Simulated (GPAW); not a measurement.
# Angle-resolved view of bilayer GaS, part 3 of 4

How far below the vacuum do the levels of bilayer GaS lie, and where along the normal do they sit?

GPAW 26.7.0; DFT, PBEsol, PAW datasets of GPAW, plane waves, scalar-relativistic.

So far: The structure; The crystal that the slab is cut from; Relaxing the atoms.

### Step 4. Bands by layer

The main run: bands along the zone's path, each state's share in the top and middle regions, the DOS and the planar potential.

File run.py:

```python
import json
import numpy as np
from ase import Atoms
from ase.parallel import paropen
from gpaw import GPAW, PW, FermiDirac, Mixer, MixerDif, setup_paths

setup_paths.insert(0, '.')
atoms = Atoms(['S', 'Ga', 'Ga', 'S', 'S', 'Ga', 'Ga', 'S'],
              cell=[[3.585, 0.0, 0.0], [-1.7925, 3.104701, 0.0], [0.0, 0.0, 27.4]],
              scaled_positions=[[0.333334, 0.666666, 0.72624], [0.666666, 0.333334, 0.686135], [0.666666, 0.333334, 0.597035], [0.333334, 0.666666, 0.556983], [0.666666, 0.333334, 0.443017], [0.333334, 0.666666, 0.402965], [0.333334, 0.666666, 0.313865], [0.666666, 0.333334, 0.27376]],
              pbc=(True, True, True))
params = dict(mode=PW(420),
              xc='PBEsol',
              kpts={'size': (12, 12, 1), 'gamma': True},
              occupations=FermiDirac(0.02),
              nbands=-11,
              maxiter=200,
              txt='gs.txt',
              mixer=Mixer(0.05, 8, 80))
atoms.calc = calc = GPAW(**params)
atoms.get_potential_energy()
ef = calc.get_fermi_level()
nk, ns = len(calc.get_ibz_k_points()), calc.get_number_of_spins()
out = dict(free=atoms.get_potential_energy(force_consistent=True), ef=ef, nel=calc.get_number_of_electrons(), cell=atoms.cell[:], frac=atoms.get_scaled_positions(wrap=False),
           eig=[[calc.get_eigenvalues(k, s) for k in range(nk)] for s in range(ns)], forces=atoms.get_forces(apply_constraint=False))
out['v'] = calc.get_electrostatic_potential().mean(axis=(0, 1))
out['site_potential'] = calc.get_atomic_electrostatic_potentials()
dos = calc.dos(shift_fermi_level=False)
e = ef + np.arange(-30, 12, 0.05)
out['e'], out['dos'] = e - ef, dos.raw_dos(e, width=0.12)
kpts = [[0.333333, 0.333333, 0.0], [0.316667, 0.316667, 0.0], [0.3, 0.3, 0.0], [0.283333, 0.283333, 0.0], ..., [0.35, 0.3, 0.0]]  # list cut here
bands = calc.fixed_density(kpts=kpts, symmetry='off', txt='bands.txt', convergence={'bands': -2})
out['band_e'] = [[bands.get_eigenvalues(k, s) for k in range(len(kpts))] for s in range(ns)]
bands.write('bands.gpw', mode='all')
with paropen('out.json', 'w') as f:
    json.dump(out, f, default=lambda a: a.tolist())
```

Command:

```
gpaw-setup -f PBEsol S > setup.log
gpaw-setup -f PBEsol Ga > setup.log
OMP_NUM_THREADS=1 mpirun -n 4 gpaw python run.py > run.log
```

Numbers of over 12 decimals in the logs are rounded to 6 here.

The program printed:

```text
__  _  _
 | _ |_)|_||  |
 |__||  | ||/\| - 26.7.0

units:  Angstrom and eV
cores:  4
OpenMP: True

Versions:

Paths:

Git-hashes:

OMP_NUM_THREADS: 1

Environment variables:
  GPAW_CPUPY:          False
  GPAW_DEBUG:          False
  GPAW_MPI_BACKEND:    cgpaw
  GPAW_MPI_OPTIONS:    None
  GPAW_NO_C_EXTENSION: False
  GPAW_NO_GPU_MPI:     False
  GPAW_TRACE:          False
  GPAW_USE_GPUS:       False

Input parameters:
  mode=PW(ecut=420.0),
  kpts=MonkhorstPack(size=(12, 12, 1), gamma=True),
  maxiter=200,
  mixer=Pulay(name='pulay', nmaxold=8, beta=0.05, weight=80, sigma=0.015, g_ss=None),
  nbands=-11,
  occupations=Occupations(name='fermi-dirac', width=0.02, fixmagmom=False),
  xc=XC(name='PBEsol')

Diagonalizing LCAO Hamiltonian
Converting LCAO to pw mode

        S

           Ga

        S  Ga

        Ga S

        Ga

           S

Atoms  # Å, Bohr magnetons
|   | symbol |        x |        y |         z |    initial magnetic moments |
|---|--------|----------|----------|-----------|-----------------------------|
| 0 |      S | 0.000004 | 2.069799 | 19.898976 | ( 0.0000,  0.0000,  0.0000) |
| 1 |     Ga | 1.792496 | 1.034902 | 18.800099 | ( 0.0000,  0.0000,  0.0000) |
| 2 |     Ga | 1.792496 | 1.034902 | 16.358759 | ( 0.0000,  0.0000,  0.0000) |
| 3 |      S | 0.000004 | 2.069799 | 15.261334 | ( 0.0000,  0.0000,  0.0000) |
| 4 |      S | 1.792496 | 1.034902 | 12.138666 | ( 0.0000,  0.0000,  0.0000) |
| 5 |     Ga | 0.000004 | 2.069799 | 11.041241 | ( 0.0000,  0.0000,  0.0000) |
| 6 |     Ga | 0.000004 | 2.069799 |  8.599901 | ( 0.0000,  0.0000,  0.0000) |
| 7 |      S | 1.792496 | 1.034902 |  7.501024 | ( 0.0000,  0.0000,  0.0000) |

Unit cell  # Å
| periodic |         x |        y |         z |   lengths |     angles |
|----------|-----------|----------|-----------|-----------|------------|
|      yes |  3.585000 | 0.000000 |  0.000000 |  3.585000 |  90.000000 |
|      yes | -1.792500 | 3.104701 |  0.000000 |  3.585000 |  90.000000 |
|      yes |  0.000000 | 0.000000 | 27.400000 | 27.400000 | 120.000001 |

Number of symmetries: 2
Symmetry operations  # r_c * U_cc + t_c -> r_c
|   | kind |            matrix            |
|---|------|------------------------------|
| 0 |  E   |  1, 0, 0,  0, 1, 0,  0, 0, 1 |
| 1 |  i   | -1, 0, 0,  0,-1, 0,  0, 0,-1 |

BZ-sampling:
  Number of BZ points: 144
  Number of IBZ points: 74

  Monkhorst-Pack size: [12, 12, 1]
  Monkhorst-Pack shift: [0.041667, 0.041667, 0.0]

K-points  # in reciprocal-cell coordinates
|     |                                coordinates |     weight |
|-----|--------------------------------------------|------------|
|   0 | ( -0.00000000,  -0.00000000,   0.00000000) | 0.00694444 |
|   1 | ( -0.00000000,   0.08333333,   0.00000000) | 0.01388889 |
|   2 | ( -0.00000000,   0.16666667,   0.00000000) | 0.01388889 |
|   3 | ( -0.00000000,   0.25000000,   0.00000000) | 0.01388889 |
|   4 | ( -0.00000000,   0.33333333,   0.00000000) | 0.01388889 |
|   5 | ( -0.00000000,   0.41666667,   0.00000000) | 0.01388889 |
|   6 | ( -0.00000000,   0.50000000,   0.00000000) | 0.00694444 |
|   7 | (  0.08333333,  -0.41666667,   0.00000000) | 0.01388889 |
|   8 | (  0.08333333,  -0.33333333,   0.00000000) | 0.01388889 |
|   9 | (  0.08333333,  -0.25000000,   0.00000000) | 0.01388889 |
| ... |                                            |            |
|  73 | (  0.50000000,   0.50000000,   0.00000000) | 0.00694444 |

Plane wave coefficients: 6024
Cutoff: 420.0 eV

Spin-components: 1 (collinear spins)
Bands:           29
Projectors:      40
Spin-degeneracy: 2
Datatype:        complex128

  Storage: CPU
  Wave functions: 201_105_952 bytes (50_276_488 per core)
  Projectors: 187_236_576 bytes (46_809_144 per core)

Parallelization:
  kpt:    4
  domain: 1
  band:   1

Density:
  Valence electrons: 36.0
  Components: 1
  Grid points: [ 18  18 135]
  Charge: 0.0  # |e|

Potential:
  Grid points: [ 18  18 135]

species:
  S:
    name:    Sulfur
    Z:       16.0
    valence: 6
    core:    10
    charge:  0.0  # [|e|]
    compensation charges:
      type: gauss
      rc: 0.24  # [Å]
      lmax: 2
    cutoffs:
      filter: 1.77  # [Å]
      core: 1.66  # [Å]
    projectors
    | kind |    occ | energy [eV] | rcut [Å] |
    |------|--------|-------------|----------|
    |   3s |  2.000 |     -17.192 |    0.974 |
    |   3p |  4.000 |      -6.978 |    0.979 |
    |    s |        |      10.020 |    0.974 |
    |    p |        |      20.234 |    0.979 |
    |    d |        |       0.000 |    0.900 |

    Using partial waves for S as LCAO basis

  Ga:
    name:    Gallium
    Z:       31.0
    valence: 3
    core:    28
    charge:  0.0  # [|e|]
    compensation charges:
      type: gauss
      rc: 0.37  # [Å]
      lmax: 2
    cutoffs:
      filter: 2.06  # [Å]
      core: 4.17  # [Å]
    projectors
    | kind |    occ | energy [eV] | rcut [Å] |
    |------|--------|-------------|----------|
    |   4s |  2.000 |      -8.959 |    1.164 |
    |   4p |  1.000 |      -2.572 |    1.164 |
    |    s |        |      18.252 |    1.164 |
    |    p |        |      24.640 |    1.164 |
    |    d |        |       0.000 |    1.164 |

    Using partial waves for Ga as LCAO basis

Reference energy: -254738.538894  # eV

eigensolver:
  PPCG
  Converge bands: occupied
  niter=2

density mixing:
  Pulay-Mixer
  Linear mixing parameters: 0.05
  Old densities: 8
  Fourier metric: weight=80, sigma=0.015

occupation numbers:
  Fermi-Dirac:
    width: 0.0200  # eV

poisson solver:
  ecut: 3360.0  # eV

xc functional:
  name: PBEsol with 2 nearest neighbor stencil

Initialization done in: 4.059 s

convergence criteria:
- Maximum [total energy] change in last 3 cyles: 0.0005 eV / valence electron
- Maximum integral of absolute [dens]ity change: 0.0001 electrons / valence electron
- Maximum integral of absolute [eigenst]ate change: 4e-08 eV^2 / valence electron
maximum number of iterations: 200

SCF iterations
|iter     |     time |      energy | eigst |  dens |
|---------|----------|-------------|-------|-------|
|iter:   1|       0s |  -36.569195 | -0.21 |       |
|iter:   2|       6s |  -36.468132 | -1.71 | -0.93 |
|iter:   3|      12s |  -36.035647 | -2.06 | -0.98 |
|iter:   4|      18s |  -35.978955 | -2.70 | -1.20 |
|iter:   5|      25s |  -35.932400 | -2.27 | -1.33 |
|iter:   6|      31s |  -35.949093 | -2.77 | -1.65 |
|iter:   7|      37s |  -35.921307 | -2.91 | -1.84 |
|iter:   8|      43s |  -35.921463 | -4.44 | -2.50 |
|iter:   9|      49s |  -35.921009c| -5.07 | -2.56 |
|iter:  10|      55s |  -35.921052c| -4.76 | -2.74 |
|iter:  11|      62s |  -35.920969c| -5.53 | -3.06 |
|iter:  12|      68s |  -35.920970c| -6.82 | -3.56 |
|iter:  13|      74s |  -35.920969c| -7.08 | -3.80 |
|iter:  14|      80s |  -35.920970c| -7.52c| -3.98 |
|iter:  15|      86s |  -35.920970c| -7.65c| -4.25c|

Converged in 15 steps
SCF loop duration: 92.247 s (6.150 s/step)
Energy contributions relative to reference atoms: (reference = -254738.538894)

Energy contributions:
  Kinetic:          75.907719
  Coulomb:         -68.831670
  Zero:              0.246642
  External:          0.000000
  Xc:              -43.243662
  Entropy:          -0.000000
  Spinorbit:         0.000000
  ----------------------------
  Free energy:     -35.920970
  Extrapolated:    -35.920970

dipole moment: (-0.000052, -0.000090, -0.000796)  # |e|*Ang

Fermi level: 0.532
Eigenvalues  # (at kpt = [-0.000, -0.000, 0.000])
| band index |      eig [eV] | occ [0-2] |
|------------|---------------|-----------|
|          0 |       -14.127 |     2.000 |
|        ... |               |           |
|         10 |        -1.453 |     2.000 |
|         11 |        -1.453 |     2.000 |
|         12 |        -1.394 |     2.000 |
|         13 |        -1.394 |     2.000 |
|         14 |        -1.352 |     2.000 |
|         15 |        -1.352 |     2.000 |
|         16 |        -1.110 |     2.000 |
|         17 |        -0.385 |     2.000 |
|         18 |         1.825 |     0.000 |
|         19 |         2.201 |     0.000 |
|         20 |         2.897 |     0.000 |
|         21 |         3.000 |     0.000 |
|         22 |         4.685 |     0.000 |
|         23 |         4.685 |     0.000 |
|         24 |         4.742 |     0.000 |
|         25 |         4.742 |     0.000 |
|        ... |               |           |
|         28 |         5.972 |     0.000 |

Gap: 2.001 eV
Transition (v -> c):
  (s=0, k=1, n=17, [-0.00, 0.08, 0.00]) -> (s=0, k=6, n=18, [-0.00, 0.50, 0.00])
Direct/indirect transitions are different
Direct gap: 2.210 eV
Transition at: (s=0, k=0, n=17, [-0.00, -0.00, 0.00])

Forces  # eV/Ang
|        x |        y |        z |
|----------|----------|----------|
| -0.00004 |  0.00002 |  0.03341 |  # S    0
|  0.00005 | -0.00003 |  0.00591 |  # Ga   1
|  0.00005 | -0.00003 |  0.01667 |  # Ga   2
| -0.00004 |  0.00002 | -0.00594 |  # S    3
|  0.00004 | -0.00002 |  0.00594 |  # S    4
| -0.00005 |  0.00003 | -0.01667 |  # Ga   5
| -0.00005 |  0.00003 | -0.00591 |  # Ga   6
|  0.00004 | -0.00002 | -0.03341 |  # S    7

Force computation time: 0.803  # s

timing:  # [seconds]
  Total:  261.468  # ━━━━━━━━━━━━━━━━━━━━━━━━━━━━━━━━━━━━━━━━━━━━━━━━━━━━━━━━
  Init:     3.448  # ╸
  SCF:     92.247  # ━━━━━━━━━━━━━━━━━━━━
  Forces:   0.803  #

Max RSS: 398.832  # MiB
```

The job ended after 4.4 min (4 MPI ranks of Intel Xeon Platinum 8259CL at 2.50GHz (Skylake/Cascade Lake), shared host; 18 min of CPU time).

This step gave:

```
free energy                      : -35.92 eV
Fermi energy                     : 0.5316 eV
gap on the k-mesh                : 2.001 eV
ionisation potential, upper face : 5.989 eV
ionisation potential, lower face : 5.989 eV
```

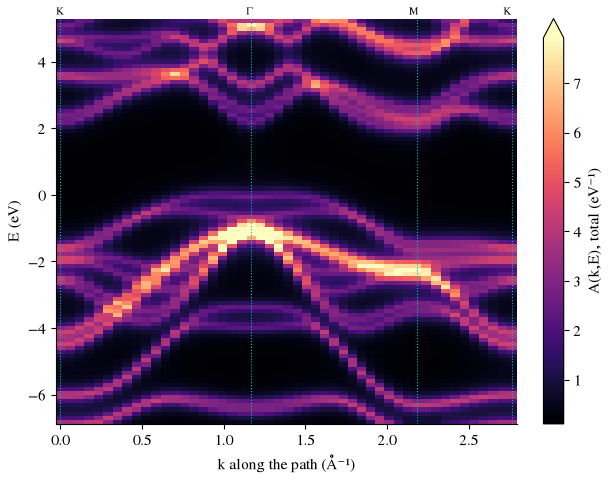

A(k,E), total over k along the path and E. Zero: valence-band maximum.

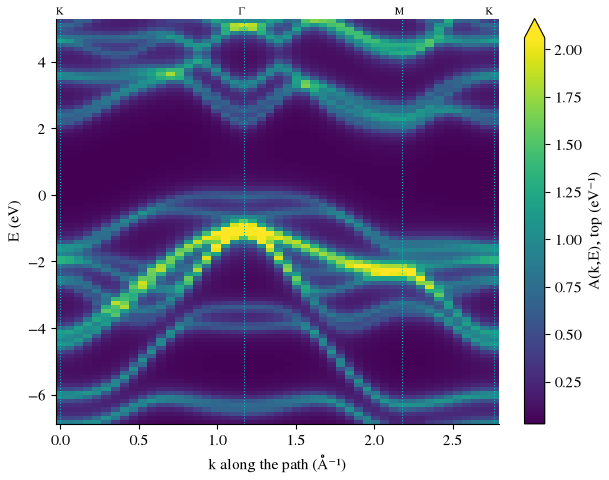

A(k,E), top over k along the path and E. Zero: valence-band maximum.

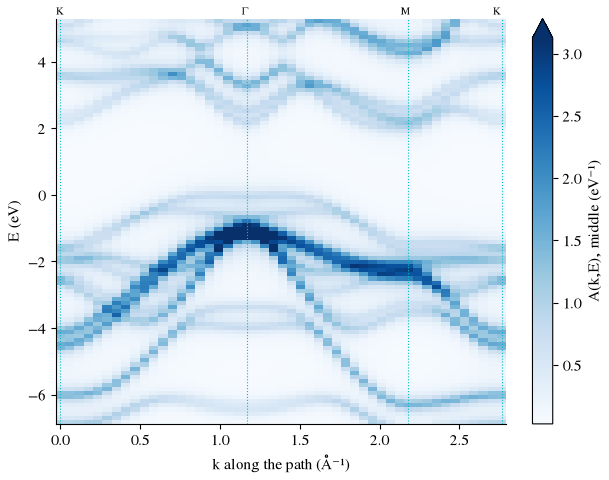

A(k,E), middle over k along the path and E. Zero: valence-band maximum.

Peaks of A(k,E) at the labelled points: for each region the eleven nearest the zero at most, each over 6 % of that point's highest, and the highest may be left out; weight and spread sum the levels within three half widths or 0.3 eV, so near peaks share levels. Peaks of the spectral function, the first 40 of 87 rows:

```
point  weight on  E (eV)  A (1/eV)  weight near the peak  rms spread of levels (eV)
    K      total   -4.49     4.493                     4                      0.205
    K      total   -4.13     4.434                     4                      0.205
    K      total   -2.57     4.668                     2                          0
    K      total   -1.95      5.12                     4                       0.19
    K      total   -1.59     4.973                     4                       0.19
    K      total    2.19     2.753                     2                      0.133
    K      total    2.43     2.779                     2                      0.133
    K      total    3.59      4.43                     2                          0
    K      total    4.63     4.596                     2                          0
    K      total    5.07     2.717                     3                      0.213
    K        top   -4.47     1.107                     1                       0.19
    K        top   -4.15     1.202                     1                       0.19
    K        top   -2.57     1.014                 0.422                          0
    K        top   -1.95     1.513                 1.084                      0.188
    K        top   -1.59       1.2                 1.084                      0.188
    K        top    2.21     0.645                 0.495                      0.133
    K        top    2.43     0.727                 0.495                      0.133
    K        top    3.59     1.095                 0.494                          0
    K        top    4.63     1.163                 0.506                          0
    K        top    5.09     0.701                  0.26                          0
    K     middle   -4.53     1.669                 1.028                      0.162
    K     middle   -4.11     1.598                 1.002                      0.166
    K     middle   -2.57     1.607                 0.704                          0
    K     middle   -1.95     1.284                 1.004                      0.189
    K     middle   -1.59     1.292                 1.004                      0.189
    K     middle    2.19     0.545                  0.36                      0.132
    K     middle    2.41     0.467                  0.36                      0.132
    K     middle    3.59     1.084                 0.493                          0
    K     middle    4.63      0.87                 0.366                          0
    K     middle    5.09     0.718                 0.283                          0
    Γ      total   -6.47     2.854                     2                      0.113
    Γ      total   -6.29      2.86                     2                      0.113
    Γ      total   -3.95      2.33                     1                          0
    Γ      total   -3.37     2.355                     1                          0
    Γ      total   -1.07     15.14                     9                      0.116
    Γ      total   -0.03     2.602                     1                          0
    Γ      total    2.19     2.575                     2                      0.188
    Γ      total    2.55     2.658                     2                      0.188
    Γ      total    3.31     4.009                     2                      0.052
    Γ      total    5.07     8.287                     4                      0.028
```

The planar mean, electrostatic potential oscillates, so the rows of the table below give means over windows of 1.73 Å about each position, cut where the curve ends. Its maxima inside the range that stand out by 2 % of the span (Å: eV): 8.1: -7.94, 9.8: 2.58, 11.6: -8.00, 13.7: 5.42, 15.8: -8.00, 17.6: 2.58, 19.3: -7.94. Its minima: 7.5: -14.8, 8.5: -10.2, 11.1: -10.2, 12.1: -14.8, 15.3: -14.8, 16.3: -10.2, 18.9: -10.2, 19.9: -14.8.

From the valence-band maximum. The planar mean, electrostatic potential by z; means over each step:

```
z (Å)  planar mean, electrostatic potential (eV)
 0.86                                       5.99
 2.59                                       5.99
 4.32                                       5.98
 6.05                                       4.72
 7.78                                      -9.50
 9.51                                      -1.03
11.24                                      -8.55
12.97                                     -0.363
14.70                                      -3.36
16.43                                      -6.32
18.16                                      -2.73
19.89                                      -7.67
21.62                                       5.45
23.35                                       5.99
25.08                                       5.99
26.81                                       5.99
```

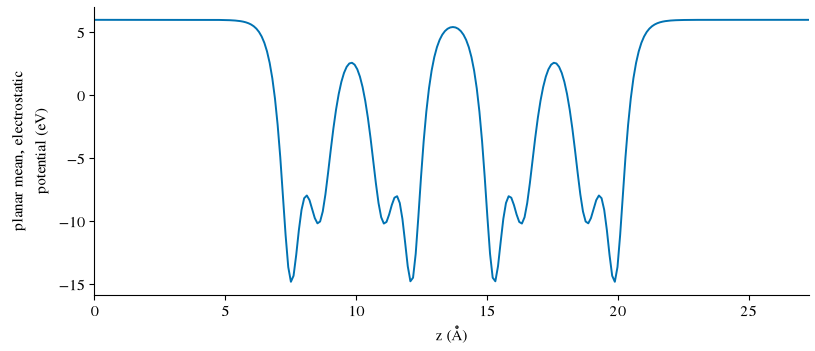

Planar mean, electrostatic potential, plotted against z.

The DOS has structure finer than the step of the table below, so its rows give means over 1 eV, whole bins alone (the curve runs from -15.0 to 4.99 eV). Peaks (eV: height): -12.2: 9.03, -6.2: 7.84, -3.8: 7.00, -2.2: 9.42, 2.7: 5.84, 3.5: 7.07, 4.8: 7.14.

The DOS by E, zero at the valence-band maximum; means over each step:

```
E (eV)  DOS (states/eV/cell)
   -14                 0.366
   -13                  3.52
   -12                  4.11
   -11                     0
   -10                     0
    -9                     0
    -8                1.0e-5
    -7                  2.14
    -6                  3.90
    -5                  1.00
    -4                  3.89
    -3                  5.41
    -2                  7.16
    -1                  3.53
     0                 0.981
     1                     0
     2                  1.22
     3                  5.15
     4                  2.68
```

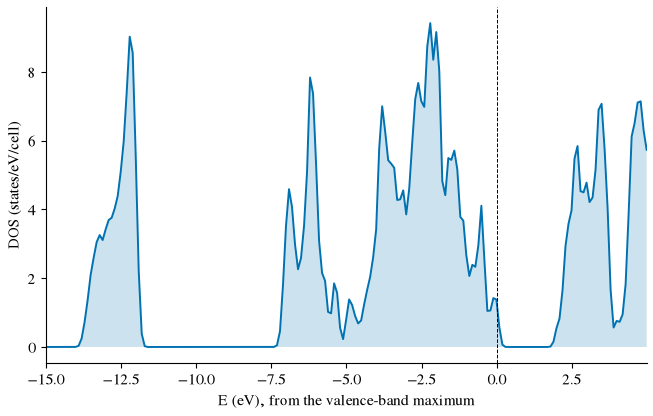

DOS, plotted against E.

Electrostatic potential energy averaged over the atom's compensation charge by atom:

```
atom  electrostatic potential energy averaged over the atom's compensation charge (eV)
  S1                                                                              -187
 Ga2                                                                               -71
 Ga3                                                                               -71
  S4                                                                              -187
  S5                                                                              -187
 Ga6                                                                               -71
 Ga7                                                                               -71
  S8                                                                              -187
```

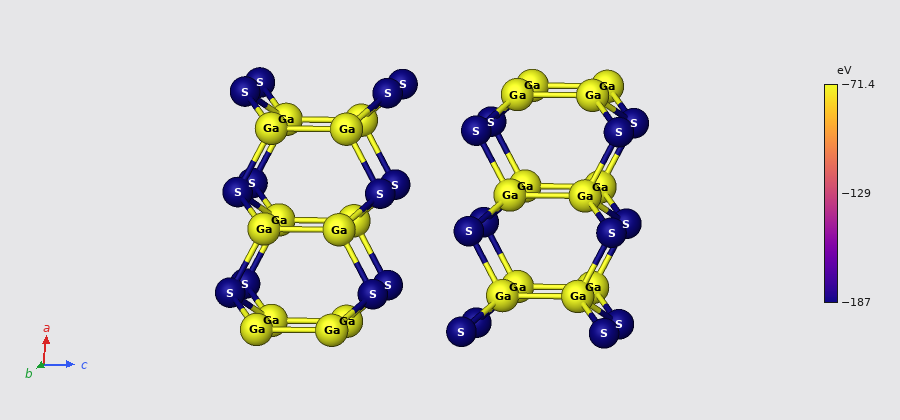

Atoms coloured by electrostatic potential energy averaged over the atom's compensation charge. 3×2×1 cells are drawn.

States with weight above 0.08 nearest the zero at K of the zone, within the window kept, -7.1 to 5.3 eV (levels that the program groups as degenerate share a row):

```
E (eV)  weight, total  weight, top  weight, middle
 -4.57           1.00         0.17            0.48
 -4.47           1.00         0.30            0.27
 -4.18           1.00         0.33            0.27
 -4.07           1.00         0.20            0.46
 -2.57           2.00         0.42            0.70
 -1.96           2.00         0.62            0.49
 -1.58           2.00         0.46            0.52
  2.17           1.00         0.22            0.21
  2.44           1.00         0.27            0.15
  3.58           2.00         0.49            0.49
```

States with weight above 0.08 nearest the zero at Γ of the zone, within the window kept, -7.1 to 5.3 eV (levels that the program groups as degenerate share a row):

```
E (eV)  weight, total  weight, top  weight, middle
 -1.16           2.00         0.18            1.42
 -1.10           2.00         0.64            0.61
 -1.04           2.00         0.82            0.33
 -1.00           2.00         0.36            1.12
 -0.76           1.00         0.25            0.29
 -0.03           1.00         0.27            0.31
  2.18           1.00         0.26            0.32
  2.56           1.00         0.24            0.32
  3.25           1.00         0.23            0.41
  3.35           1.00         0.26            0.35
```

States with weight above 0.08 nearest the zero at M of the zone, within the window kept, -7.1 to 5.3 eV (levels that the program groups as degenerate share a row):

```
E (eV)  weight, total  weight, top  weight, middle
 -2.40           1.00         0.31            0.29
 -2.28           1.00         0.31            0.27
 -2.25           1.00         0.37            0.23
 -2.18           1.00         0.19            0.52
 -2.04           1.00         0.17            0.45
 -1.68           1.00         0.28            0.18
 -1.42           1.00         0.25            0.24
  2.00           1.00         0.23            0.24
  2.20           1.00         0.14            0.43
  2.33           1.00         0.38            0.12
```

The largest force component on a free atom is 0.033 eV/Å, a little over the usual target of 0.03 eV/Å.

(Continued in part 4 of 4.)

[Logs are printed without paths, hosts, clocks, repeated set-up lines and the standing remarks that a program may print on its own settings, such as how far it seeks lower states.]

[Hosts, paths, dates, database ids (printed as entryN), source tags and the programs' standing remarks are cut or masked in the printed files.]

[Maps of the electrostatic potential energy from the unnamed code leave out the sawtooth potential of an applied field or a dipole correction, so their vacuum need not be flat; work functions include it.]
